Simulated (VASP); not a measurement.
# Neighbours in Hg, shell by shell

Hg (space group R3̄m, No. 166), a = 3.569 Å and c = 6.576 Å. Cell and atoms were relaxed with PBEsol in VASP.

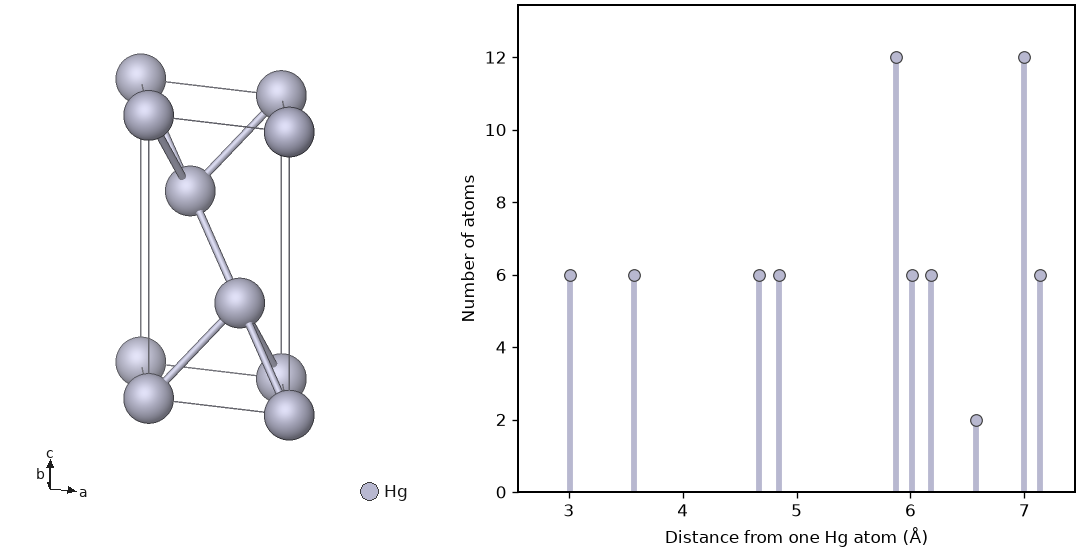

Counting outward from one Hg, the atoms come in shells: 6 Hg at 3.01 Å, 6 Hg at 3.57 Å, 6 Hg at 4.67 Å and 6 Hg at 4.84 Å. These are the distances at which a pair distribution function of the crystal peaks.

| distance (Å) | element | atoms |
| --- | --- | --- |
| 3.009 | Hg | 6 |
| 3.569 | Hg | 6 |
| 4.668 | Hg | 6 |
| 4.844 | Hg | 6 |
| 5.877 | Hg | 12 |
| 6.017 | Hg | 6 |
| 6.183 | Hg | 6 |
| 6.576 | Hg | 2 |
| 6.996 | Hg | 12 |
| 7.139 | Hg | 6 |

The run (VASP, cell relaxation, PBEsol, Hg, 1 atom, k-mesh 18×18×18, cutoff 520 eV) took 82 s on 4 MPI ranks of Intel Xeon Platinum 8488C (Sapphire Rapids), shared host.
